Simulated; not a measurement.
**NaH: a jump into a vacancy on the H sites**

Aim: for NaH, find the energy that an atom of H needs to jump into a neighbouring vacancy.

Computed with an electronic-structure code (DFT PBE, scalar-relativistic, plane waves, PAW, unless a step's input says otherwise).

2 further runs of the same task are left out: 2 set aside as unsound or not needed.

**1. The starting structure**

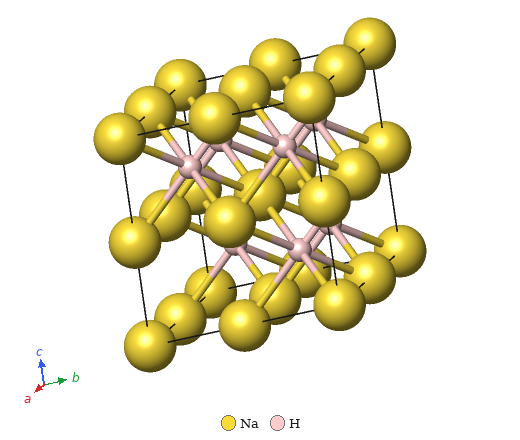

The starting structure, seen slightly off an axis (sodium yellow, hydrogen pink). Atoms on the faces are drawn again on the opposite ones.

The input asks for a charge of +1 e on the cell.

As a file:

```cif
data_structure
_symmetry_space_group_name_H-M 'P 1'
_symmetry_Int_Tables_number 1
_cell_length_a 6.8336
_cell_length_b 6.8336
_cell_length_c 6.8336
_cell_angle_alpha 60.000
_cell_angle_beta 60.000
_cell_angle_gamma 60.000
_cell_volume 225.65
loop_
_atom_site_label
_atom_site_type_symbol
_atom_site_fract_x
_atom_site_fract_y
_atom_site_fract_z
_atom_site_occupancy
Na1 Na 0.50000 0.50000 0.00000 1
Na2 Na 0.00000 0.50000 0.00000 1
Na3 Na 0.50000 0.00000 0.00000 1
Na4 Na 0.00000 0.00000 0.00000 1
Na5 Na 0.50000 0.50000 0.50000 1
Na6 Na 0.00000 0.50000 0.50000 1
Na7 Na 0.50000 0.00000 0.50000 1
Na8 Na 0.00000 0.00000 0.50000 1
H1 H 0.25000 0.25000 0.25000 1
H2 H 0.75000 0.75000 0.25000 1
H3 H 0.25000 0.75000 0.25000 1
H4 H 0.75000 0.25000 0.75000 1
H5 H 0.25000 0.25000 0.75000 1
H6 H 0.75000 0.75000 0.75000 1
H7 H 0.25000 0.75000 0.75000 1
```

It is built from the cell relaxed beforehand with the same method (14.10 Å³/atom).

**2. Setting up the jump**

The supercell lacks one H atom, at fractional position (0.750, 0.250, 0.250), and holds 15 atoms and a charge of +1 e on a uniform background. Atom 9 (H), 3.42 Å away, is to jump into the empty site. The cell is fixed.

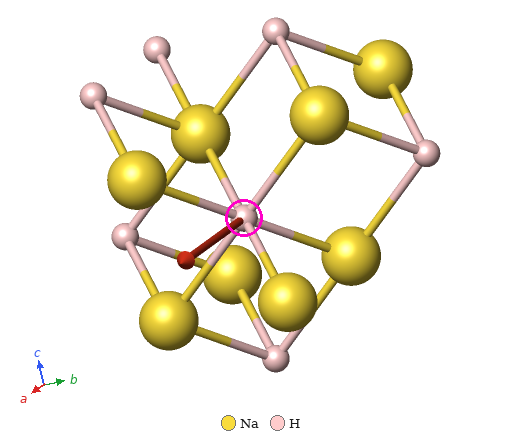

The start: atom 9 is ringed, and the arrow points to the vacancy. Each atom of the cell is drawn once, at one copy chosen for all pictures, so bonds across the cell's faces may be missing.

**3. Relaxing around the vacancy**

input.yaml reads:

```yaml
crystal:
  lattice:
    - [-4.832080635, -4.832080635, 0.0]
    - [0.0, -4.832080635, 4.832080635]
    - [-4.832080635, 0.0, 4.832080635]
  atoms:
    - { symbol: Na, position: [0.5, 0.5, 0.0] }
    - { symbol: Na, position: [0.0, 0.5, 0.0] }
    - { symbol: Na, position: [0.5, 0.0, 0.0] }
    - { symbol: Na, position: [0.0, 0.0, 0.0] }
    - { symbol: Na, position: [0.5, 0.5, 0.5] }
    - { symbol: Na, position: [0.0, 0.5, 0.5] }
    - { symbol: Na, position: [0.5, 0.0, 0.5] }
    - { symbol: Na, position: [0.0, 0.0, 0.5] }
    - { symbol: H, position: [0.25, 0.25, 0.25] }
    - { symbol: H, position: [0.75, 0.75, 0.25] }
    - { symbol: H, position: [0.25, 0.75, 0.25] }
    - { symbol: H, position: [0.75, 0.25, 0.75] }
    - { symbol: H, position: [0.25, 0.25, 0.75] }
    - { symbol: H, position: [0.75, 0.75, 0.75] }
    - { symbol: H, position: [0.25, 0.75, 0.75] }
total_charge: 1
basis:
  ecutwfc: 420
kpoints:
  mp_grid: { grid: [4, 4, 4] }
hamiltonian:
  xc: pbe
scf:
  occupations: { method: gaussian, width: 0.05 }
output:
  forces: true
  stress: true
  eigenvalues: true
  write_density: true
  write_potential: true
  elf: true
  volumetric_format: npy
relax:
  adjacent_minimum: "off"
  f_tol: 0.02
  max_steps: 50
```

On the command line:

```sh
$ dft run input.yaml --threads 4 --pin off --max-ram 9216MiB --backend cpu --events-out ev --progress --plain --runs-dir out
```

The log of the run:

```text
Warning: output.stress: scf.convergence.dr2_threshold = 1e-7 eV (the SCF's general default) is looser than the 1.5e-9 eV advised for a printed stress (1e-10 eV for each atom of the cell: 15). What an SCF threshold leaves in a stress goes as its square root, and in the free energy as the threshold itself, and one threshold admits the most on a small cell: of the crystals measured, under no hybrid functional and no lock of the moments, on runs that ended without the residual-converged pass, on stresses that held no estimate of that error, the worst erred by over 100 MPa in a component at 1e-7 eV an atom and by under 5 at 1e-10. Every solve of this run answers to scf.convergence.dr2_threshold, and the tensor of one is reported: a single SCF on the reported geometry and on this run's grids (its basis.xc_grid and basis.ecutrho_ratio typed), with scf.convergence.dr2_threshold at 1.5e-9 eV or tighter, prints it and tightens no other solve. Else set scf.convergence.dr2_threshold to 1.5e-9 eV or tighter. The threshold is an SCF's pass mark: one that does not reach it within its budget of iterations ends unconverged, or closes short of it on a stop that the run arms, and scf.convergence.dr2_threshold's page says what that costs each kind of run
Warning: RAYON_NUM_THREADS=4 ignored (pool sized by the plan → 4); use --threads N
Engine: dft, x86_64-unknown-linux-gnu
Pseudopotentials: kind: paw
Pseudopotential: Na, paw, valence charge 9, recommended cutoff 420 eV (normal), Na.paw
Pseudopotential: H, paw, valence charge 1, recommended cutoff 420 eV (normal), H.paw
Functional definition: PBE
  parameter kappa = 0.804
  parameter beta = 0.06672455060314922
  exchange = pbe_x(kappa = kappa, mu = beta*pi^2/3)
  correlation = pbe_c(beta = beta)
Crystal: 15 atoms, lattice volume = 225.649 Å³
Basis set: ecut = 420 eV, 4477 PW (Γ), exchange–correlation on 96×96×96 points (8 copies of the dense FFT grid, shifted against one another)
Bands: 54, of which v1, the nominal top of the filled ones, is band 39 counted from 1 (38 counted from 0)
Symmetry: 48 space group operations
Space group: Fm-3m (ITA 225), of the structure as read, at distance tolerance 6.1e-5 Å
k-points: 8 of 64
Non-local potential: Na, projectors of the file, l = 0: 3, l = 1: 2, l = 2: 1
Non-local potential: H, projectors of the file, l = 0: 2, l = 1: 1
PAW form: soft (Blöchl's): semilocal exchange-correlation on the pseudo side does not see the compensation charge
PAW one-centre angular grid: Na, 110 points (default); XC on 64 Gauss nodes
PAW one-centre angular grid: H, 110 points (default); XC on 64 Gauss nodes
Initial density: superposition of atomic densities (neutral atoms scaled as one to the charged cell's electrons: chi_scale 0, normalization atom), corrected by the library's trained network
Initial wavefunctions: pseudopotential atomic-orbital guess
Functional: x = pbe(κ = 0.804, μ = 0.2195149727645171), c = pbe(β = 0.06672455060314922)
SCF iter   1: F=—  HF=-12008.310535 eV  |F-HF|=—  |Δ(HF+E_count)|=         —  Δρ=3.10e-2  dr2=1.90e0  ethr=1.77e-3  ⟨swp⟩=6.8  Hψ=1728  notcnv=0  defer=19
preconditioner: auto → Resta (q_TF=auto, 2.286 Å⁻¹)  ε∞=2.5  [insulator: Δε(μ)=2.269 eV  Ē_g=7.585 eV  σ=0.050 eV  W_gap=1.00  n_scr=58 (ndim 8)  ℏωp=9.2 eV  f_vac=0.000  D(μ)=0.00/eV (n_scr^D=0)  ε∞_Penn≈2.5]
SCF iter   2: F=—  HF=-12007.530737 eV  |F-HF|=—  |Δ(HF+E_count)|=   7.80e-1  Δρ=1.01e-2  dr2=4.28e-1  ethr=1.77e-3  ⟨swp⟩=2.1  Hψ=813  notcnv=0  defer=56
SCF iter   3: F=—  HF=-12007.382050 eV  |F-HF|=—  |Δ(HF+E_count)|=   1.49e-1  Δρ=2.94e-3  dr2=5.51e-2  ethr=5.49e-4  ⟨swp⟩=3.0  Hψ=641  notcnv=0  defer=56
SCF iter   4: F=—  HF=-12007.378830 eV  |F-HF|=—  |Δ(HF+E_count)|=   3.22e-3  Δρ=6.58e-4  dr2=1.76e-3  ethr=7.07e-5  ⟨swp⟩=2.9  Hψ=719  notcnv=0  defer=56
SCF iter   5: F=—  HF=-12007.380199 eV  |F-HF|=—  |Δ(HF+E_count)|=   1.37e-3  Δρ=1.35e-4  dr2=4.53e-5  ethr=2.26e-6  ⟨swp⟩=2.0  Hψ=538  notcnv=0  defer=56
SCF iter   6: F=-12007.380256 eV  HF=-12007.380255 eV  |F-HF|=1.62e-7  |Δ(HF+E_count)|=   5.69e-5  Δρ=4.81e-5  dr2=3.33e-6  ethr=1.28e-8  ⟨swp⟩=18.0  Hψ=4140  notcnv=0
SCF 1 converged in 6 iterations: F = -12007.380256 eV  dr2 = 3.33e-6
relax step   1: F+E_penalty+E_count = -12007.38025556 eV  Δ(F+E_penalty+E_count) = +0.000e0 eV  max|allowed force component| = 7.211e-1 eV/Å  Δτ_max = 0.0000 Å  (6 SCF iters, dr2 threshold 1.00e-5 eV, accepted)
Initial density: handed on by an earlier stage of this run
Initial wavefunctions: those handed on with the density
iter 1 solved again at ethr=1.96e-4 eV; its pass at ethr=3.10e-3 eV (dr2=1.53e-1 eV) is discarded
SCF iter   1: F=—  HF=-12007.723751 eV  |F-HF|=—  |Δ(HF+E_count)|=         —  Δρ=9.94e-3  dr2=1.57e-1  ethr=1.96e-4  ⟨swp⟩=1.0  Hψ=1676  notcnv=0  defer=45
preconditioner: auto → Resta (q_TF=auto, 2.286 Å⁻¹)  ε∞=2.4  [insulator: Δε(μ)=3.126 eV  Ē_g=7.891 eV  σ=0.050 eV  W_gap=1.00  n_scr=58 (ndim 8)  ℏωp=9.2 eV  f_vac=0.092  D(μ)=0.00/eV (n_scr^D=0)  ε∞_Penn≈2.4]
SCF iter   2: F=—  HF=-12007.687724 eV  |F-HF|=—  |Δ(HF+E_count)|=   3.60e-2  Δρ=4.99e-3  dr2=4.14e-2  ethr=1.96e-4  ⟨swp⟩=2.0  Hψ=458  notcnv=0  defer=45
SCF iter   3: F=—  HF=-12007.677732 eV  |F-HF|=—  |Δ(HF+E_count)|=   9.99e-3  Δρ=4.31e-4  dr2=2.22e-4  ethr=5.31e-5  ⟨swp⟩=2.0  Hψ=696  notcnv=0  defer=45
SCF iter   4: F=—  HF=-12007.678174 eV  |F-HF|=—  |Δ(HF+E_count)|=   4.43e-4  Δρ=1.38e-4  dr2=4.73e-5  ethr=2.85e-7  ⟨swp⟩=2.0  Hψ=807  notcnv=0  defer=60
SCF iter   5: F=—  HF=-12007.678373 eV  |F-HF|=—  |Δ(HF+E_count)|=   1.99e-4  Δρ=6.67e-5  dr2=1.45e-5  ethr=4.17e-8  ⟨swp⟩=17.5  Hψ=3634  notcnv=0
SCF iter   6: F=-12007.678447 eV  HF=-12007.678441 eV  |F-HF|=5.88e-6  |Δ(HF+E_count)|=   6.81e-5  Δρ=1.72e-5  dr2=1.45e-6  ethr=1.86e-8  ⟨swp⟩=9.0  Hψ=2903  notcnv=0
SCF 2 converged in 6 iterations: F = -12007.678447 eV  dr2 = 1.45e-6
relax step   2: F+E_penalty+E_count = -12007.67844686 eV  Δ(F+E_penalty+E_count) = -2.982e-1 eV  max|allowed force component| = 2.484e-1 eV/Å  Δτ_max = 0.1950 Å  (6 SCF iters, dr2 threshold 3.25e-5 eV, accepted)
SCF iter   1: F=—  HF=-12007.712884 eV  |F-HF|=—  |Δ(HF+E_count)|=         —  Δρ=2.02e-3  dr2=6.44e-3  ethr=7.68e-5  ⟨swp⟩=4.4  Hψ=1172  notcnv=0  defer=59
preconditioner: auto → Resta (q_TF=auto, 2.286 Å⁻¹)  ε∞=2.4  [insulator: Δε(μ)=2.664 eV  Ē_g=7.769 eV  σ=0.050 eV  W_gap=1.00  n_scr=58 (ndim 8)  ℏωp=9.2 eV  f_vac=0.082  D(μ)=0.00/eV (n_scr^D=0)  ε∞_Penn≈2.4]
SCF iter   2: F=—  HF=-12007.711449 eV  |F-HF|=—  |Δ(HF+E_count)|=   1.44e-3  Δρ=1.02e-3  dr2=1.65e-3  ethr=8.26e-6  ⟨swp⟩=1.1  Hψ=505  notcnv=0  defer=59
SCF iter   3: F=—  HF=-12007.711053 eV  |F-HF|=—  |Δ(HF+E_count)|=   3.95e-4  Δρ=7.41e-5  dr2=1.30e-5  ethr=2.11e-6  ⟨swp⟩=2.1  Hψ=611  notcnv=0  defer=59
SCF iter   4: F=-12007.711095 eV  HF=-12007.711088 eV  |F-HF|=6.98e-6  |Δ(HF+E_count)|=   3.46e-5  Δρ=2.64e-5  dr2=2.78e-6  ethr=4.94e-9  ⟨swp⟩=14.4  Hψ=3485  notcnv=0
SCF 3 converged in 4 iterations: F = -12007.711095 eV  dr2 = 2.78e-6
relax step   3: F+E_penalty+E_count = -12007.71109495 eV  Δ(F+E_penalty+E_count) = -3.265e-2 eV  max|allowed force component| = 3.928e-2 eV/Å  Δτ_max = 0.0381 Å  (4 SCF iters, dr2 threshold 3.86e-6 eV, accepted)
SCF iter   1: F=—  HF=-12007.712161 eV  |F-HF|=—  |Δ(HF+E_count)|=         —  Δρ=4.21e-4  dr2=2.74e-4  ethr=3.50e-6  ⟨swp⟩=3.8  Hψ=958  notcnv=0  defer=59
preconditioner: auto → Resta (q_TF=auto, 2.286 Å⁻¹)  ε∞=2.4  [insulator: Δε(μ)=2.679 eV  Ē_g=7.773 eV  σ=0.050 eV  W_gap=1.00  n_scr=58 (ndim 8)  ℏωp=9.2 eV  f_vac=0.082  D(μ)=0.00/eV (n_scr^D=0)  ε∞_Penn≈2.4]
SCF iter   2: F=—  HF=-12007.712107 eV  |F-HF|=—  |Δ(HF+E_count)|=   5.34e-5  Δρ=2.13e-4  dr2=7.05e-5  ethr=3.51e-7  ⟨swp⟩=1.1  Hψ=506  notcnv=0  defer=59
SCF iter   3: F=—  HF=-12007.711998 eV  |F-HF|=—  |Δ(HF+E_count)|=   1.10e-4  Δρ=1.87e-5  dr2=1.49e-6  ethr=9.03e-8  ⟨swp⟩=2.0  Hψ=611  notcnv=0  defer=59
SCF iter   4: F=—  HF=-12007.712003 eV  |F-HF|=—  |Δ(HF+E_count)|=   5.04e-6  Δρ=6.26e-6  dr2=2.58e-7  ethr=1.92e-9  ⟨swp⟩=2.0  Hψ=612  notcnv=0  defer=59
SCF iter   5: F=-12007.712003 eV  HF=-12007.712003 eV  |F-HF|=2.79e-9  |Δ(HF+E_count)|=   6.83e-7  Δρ=3.28e-6  dr2=2.29e-8  ethr=1.28e-10  ⟨swp⟩=13.2  Hψ=2803  notcnv=0
SCF 4 converged in 5 iterations: F = -12007.712003 eV  dr2 = 2.29e-8
relax step   4: F+E_penalty+E_count = -12007.71200323 eV  Δ(F+E_penalty+E_count) = -9.083e-4 eV  max|allowed force component| = 1.482e-3 eV/Å  Δτ_max = 0.0078 Å  (5 SCF iters, accepted)
SCF converged after 5 iterations
Free energy (F): -12007.712003 eV
Harris-Foulkes:  -12007.712003 eV  (|F-HF|=2.79e-9)
Internal energy: -12007.712003 eV  (E = F + TS)
E sigma→0 (E₀):  -12007.712003 eV
Fermi energy:    2.388284 eV
--- Per-component energies (eV) ---
  E_band       = -1808.932032
  E_kinetic    = 1054.750994
  E_local      = -10775.486709  (includes V_loc(G=0)·N_el)
  E_nonlocal   = 929.848980
  E_hartree    = 3890.100983
  E_xc         = -370.257355
  E_vxc        = -476.081366  (∫ρ·V_xc dr)
  E_paw        = -2107.981017  (= ΣΔE_a)
  E_vpaw       = -322.166120  (= ΣTr[D̂ρ^β])
  E_aug_tail   = -0.007212  (compensation charges beyond the density's cutoff)
  E_ewald      = -4628.680668
  E_smearing   = -0.000000  (= −TS)
  E_closure    = -0.000000  (closes the sum)
  E_deformation_potential = 9.165031  (in the stress; not in F)
  Σ components = -12007.712003   (vs F -12007.712003, Δ=0.00e0)
--- Forces (eV/Å), atoms counted from 1 ---
  atom   1  Na     0.00148233     0.00000000     0.00000000
  atom   2  Na    -0.00000000    -0.00148233    -0.00000000
  atom   3  Na    -0.00000000    -0.00000000    -0.00000000
  atom   4  Na     0.00000000     0.00000000    -0.00148233
  atom   5  Na     0.00000000     0.00000000     0.00148233
  atom   6  Na     0.00000000    -0.00000000    -0.00000000
  atom   7  Na    -0.00000000     0.00148233    -0.00000000
  atom   8  Na    -0.00148233    -0.00000000    -0.00000000
  atom   9  H     -0.00000000     0.00000000    -0.00000000
  atom  10  H     -0.00000000    -0.00000000     0.00000000
  atom  11  H     -0.00000000     0.00000000    -0.00000000
  atom  12  H     -0.00000000     0.00000000     0.00000000
  atom  13  H     -0.00000000    -0.00000000     0.00000000
  atom  14  H     -0.00000000     0.00000000     0.00000000
  atom  15  H      0.00000000     0.00000000     0.00000000
  max |Σ_I F_I| component: 2.67e-18 eV/Å
--- Stress (GPa, compression-positive) ---
        3.355597      -0.000000      -0.000000
       -0.000000       3.355597       0.000000
        0.000000       0.000000       3.355597
  P = ⅓ Tr σ = 3.3556 GPa (33.556 kbar)
--- Band table (eV; the first three rows and the last of 8) ---
  k-point 0: bands = ["-49.4224", "-49.4163", "-49.4163", "-49.4163", "-49.4134", "-49.4134", "-48.8816", "-48.8816", "-21.4544", "-21.4035", "-21.4035", "-21.4035", "-21.3579", "-21.3579", "-21.3568", "-21.3568", "-21.3568", "-21.3150", "-21.3150", "-21.3150", "-21.3126", "-21.3126", "-21.3126", "-21.2912", "-21.2912", "-21.2912", "-20.8084", "-20.8084", "-20.8084", "-20.8074", "-20.8074", "-20.8074", "-2.4640", "0.1555", "0.1839", "0.1839", "0.1839", "0.8615", "0.8615", "4.7699", "4.7699", "4.7699", "4.9378", "4.9469", "5.7084", "5.7084", "5.7084", "11.0579", "11.0579", "11.0579", "11.5449", "11.6074", "11.6074", "11.6074"]
  k-point 1: bands = ["-49.4219", "-49.4168", "-49.4161", "-49.4161", "-49.4136", "-49.4136", "-48.8816", "-48.8816", "-21.4484", "-21.4064", "-21.3980", "-21.3980", "-21.3614", "-21.3614", "-21.3525", "-21.3520", "-21.3520", "-21.3190", "-21.3190", "-21.3183", "-21.3126", "-21.3117", "-21.3117", "-21.2944", "-21.2944", "-21.2937", "-20.8093", "-20.8087", "-20.8085", "-20.8085", "-20.8078", "-20.8078", "-2.2085", "-0.4196", "0.1369", "0.2332", "0.2332", "0.6990", "0.6990", "4.1013", "5.1695", "5.1695", "5.3939", "5.9512", "6.0840", "6.0840", "6.7333", "9.2751", "9.2751", "9.4070", "10.4022", "10.4022", "10.4372", "11.5130"]
  k-point 2: bands = ["-49.4213", "-49.4173", "-49.4159", "-49.4159", "-49.4139", "-49.4139", "-48.8816", "-48.8816", "-21.4409", "-21.4107", "-21.3908", "-21.3908", "-21.3667", "-21.3667", "-21.3461", "-21.3450", "-21.3450", "-21.3262", "-21.3257", "-21.3257", "-21.3095", "-21.3095", "-21.3093", "-21.2984", "-21.2984", "-21.2970", "-20.8101", "-20.8101", "-20.8084", "-20.8084", "-20.8084", "-20.8084", "-1.6344", "-1.2686", "0.1138", "0.4118", "0.4118", "0.4146", "0.4146", "3.7999", "6.0393", "6.0393", "6.1119", "6.1220", "6.1220", "6.7452", "8.2897", "8.5038", "8.7915", "8.7915", "8.8231", "8.8231", "9.0540", "10.1707"]
  k-point 7: bands = ["-49.4210", "-49.4166", "-49.4164", "-49.4164", "-49.4141", "-49.4137", "-48.8816", "-48.8816", "-21.4360", "-21.4003", "-21.3951", "-21.3951", "-21.3694", "-21.3635", "-21.3474", "-21.3474", "-21.3368", "-21.3216", "-21.3216", "-21.3179", "-21.3165", "-21.3160", "-21.3160", "-21.3056", "-21.2972", "-21.2972", "-20.8106", "-20.8104", "-20.8090", "-20.8090", "-20.8086", "-20.8085", "-1.1257", "-0.9192", "-0.9192", "-0.3953", "0.4895", "0.6971", "0.6971", "3.7712", "6.6017", "6.6559", "6.6559", "6.7565", "7.4420", "7.4475", "7.4509", "7.4509", "7.8046", "7.9815", "7.9815", "10.2258", "10.2992", "10.2992"]
--- Relaxed structure (4 steps of the walk, 4 accepted, 0 SCFs on fresh bases) ---
  F+E_penalty+E_count = -12007.71200323 eV   max|allowed force component| = 1.482e-3 eV/Å
  atoms:
    - { symbol: Na, position: [0.4845742957005804, 0.5154257042994196, -0.015425704299419585] }
    - { symbol: Na, position: [0.01542570429941953, 0.5154257042994195, -0.01542570429941953] }
    - { symbol: Na, position: [0.5, -1.1966711699109237e-20, -1.1966711699109237e-20] }
    - { symbol: Na, position: [0.015425704299419519, -0.015425704299419519, -0.015425704299419519] }
    - { symbol: Na, position: [0.4845742957005805, 0.5154257042994195, 0.5154257042994195] }
    - { symbol: Na, position: [0.0, 0.5, 0.5] }
    - { symbol: Na, position: [0.4845742957005804, -0.015425704299419585, 0.5154257042994196] }
    - { symbol: Na, position: [0.01542570429941953, -0.01542570429941953, 0.5154257042994195] }
    - { symbol: H, position: [0.25, 0.25, 0.25] }
    - { symbol: H, position: [0.75, 0.7499999999999999, 0.2500000000000001] }
    - { symbol: H, position: [0.25, 0.75, 0.25] }
    - { symbol: H, position: [0.75, 0.2500000000000001, 0.7499999999999999] }
    - { symbol: H, position: [0.25, 0.25, 0.75] }
    - { symbol: H, position: [0.7499999999999999, 0.7499999999999999, 0.7499999999999999] }
    - { symbol: H, position: [0.2500000000000001, 0.7499999999999999, 0.7499999999999999] }
```

Run time: 6.3 s. Hardware: 4 threads of Intel Xeon Platinum 8375C at 2.90GHz (Ice Lake), shared host; peak memory 0.68 GiB.

The steps of the relaxation:

```
step  energy from step 1 (eV/cell)  largest force component (eV/Å)
   1                        0.0000                          0.7211
   2                       -0.2982                          0.2484
   3                       -0.3308                          0.0393
   4                       -0.3317                          0.0015
```

Step 1 is the start.

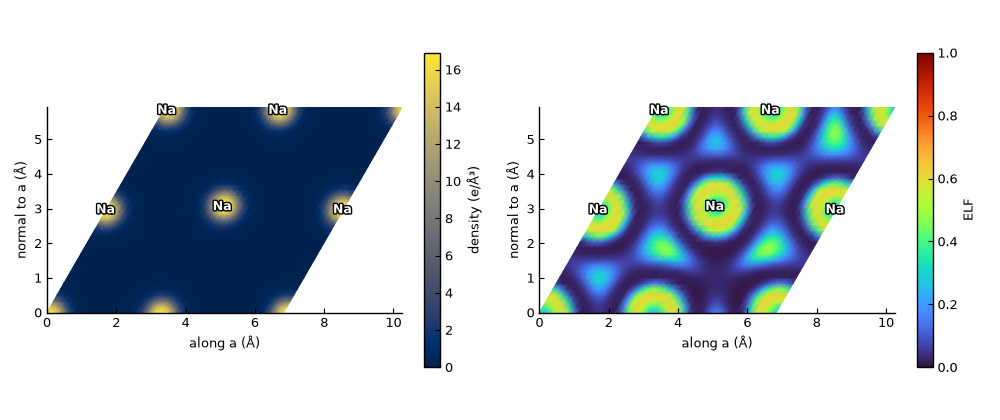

Density (left) and ELF (right) in a lattice plane of the grid's cell (edges 6.83 and 6.83 Å, at 0.500 of the third edge), which holds Na. Only atoms in the plane are labelled; the density scale stops at 16.90 e/Å³. Both are smooth fields of the valence electrons: close to the nuclei they are not physical.

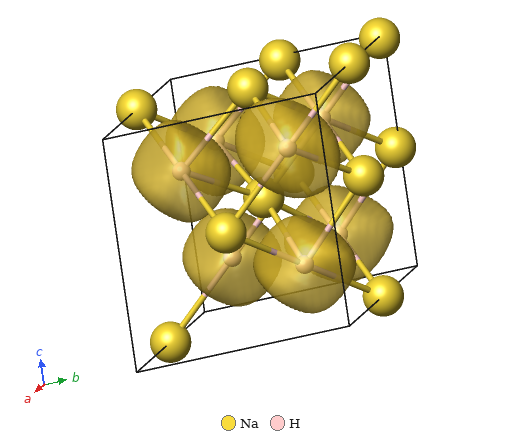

Surface of ELF = 0.85, drawn in one cell.

Outside the cores ELF peaks at 1.00 at H.

[end of part 1 of 4]
